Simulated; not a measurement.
# Single-point calculation, with input and output: HBr

The run: single-point calculation of HBr. Method and program: RKS PBE-QIDH (frozen core)/def2-TZVPP.

The geometry comes from this level: PBE0-D4/def2-TZVP.

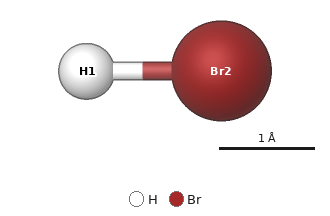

Fig. 1: The structure as given in the input (ball-and-stick view, seen on its broad side; atoms are numbered from 1 in the order of the input). Bond lengths as drawn: Br–H 1.42 Å.

### Input file
```yaml
crystal:
  periodic: [false, false, false]
  atoms:
    - {symbol: H, position_ang: [-1.960326, 0.855718, 0.220004]}
    - {symbol: Br, position_ang: [-3.086822, 1.559421, 0.723640]}
basis:
  gaussian: {orbitals: def2-TZVPP}
hamiltonian: {xc: {name: PBE-QIDH}}
```

Machine: 4 threads of Arm Neoverse V1, 23 GiB of memory available, shared host.

Launched with:
```bash
dft run in.yaml --threads 4 --pin off --events-out ev --progress --plain --max-ram 9574MiB
```

### Output
```
Functional definition: PBE-QIDH
  name "PBE-QIDH"
  cite "Brémond, Sancho-García, Pérez-Jiménez & Adamo, J. Chem. Phys. 141, 031101 (2014) doi:10.1063/1.4890314"
  cite "Perdew, Burke & Ernzerhof, Phys. Rev. Lett. 77, 3865 (1996) doi:10.1103/PhysRevLett.77.3865"
  parameter a = 3^(-1/3)
  parameter c = 1/3
  exchange = (1 - a)*pbe_x + a*exact_x
  correlation = (1 - c)*pbe_c + c*(mp2_os + mp2_ss)
399 factors; integrals over basis functions are off by at most 1.5e-3 eV
mean field evaluation 1: about -70043.0587 eV, gradient 7.4e0 eV
mean field evaluation 2: about -70043.0789 eV, gradient 7.6e0 eV
mean field evaluation 4: about -70043.3096 eV, gradient 9.1e-1 eV
mean field evaluation 8: about -70043.3110 eV, gradient 1.1e-2 eV
mean field evaluation 16: about -70043.3110 eV, gradient 9.0e-7 eV
mean field -70043.31097067 eV, -2574.0442011109 hartree, gradient 9.0e-7 eV, S^2 0.000000; 0 other end points of the search recorded, 0 dependent functions left out
9 core orbitals not correlated: weight in the atoms' cores, before any rotation towards them, 1.000 or more for the frozen orbitals, at most 0.000 for the correlated occupied ones
reference -70043.31097779 eV, -2574.0442013726 hartree; 9, 9 occupied and 44, 44 virtual orbitals, 399 factors
second order -8.68131684 eV of doubles, -0.00000000 eV of singles
Total energy: -70046.20475007 eV, -2574.1505455424 hartree
```

### Results in brief

```json
{"quantity": "outcome", "value": "converged"}
{"quantity": "total energy", "value": "−70046.2048 eV"}
{"quantity": "mean-field energy", "value": "−70043.3110 eV"}
{"quantity": "SCF solution under orbital rotations", "value": "stable"}
{"quantity": "peak memory", "value": "0.43 GiB"}
```
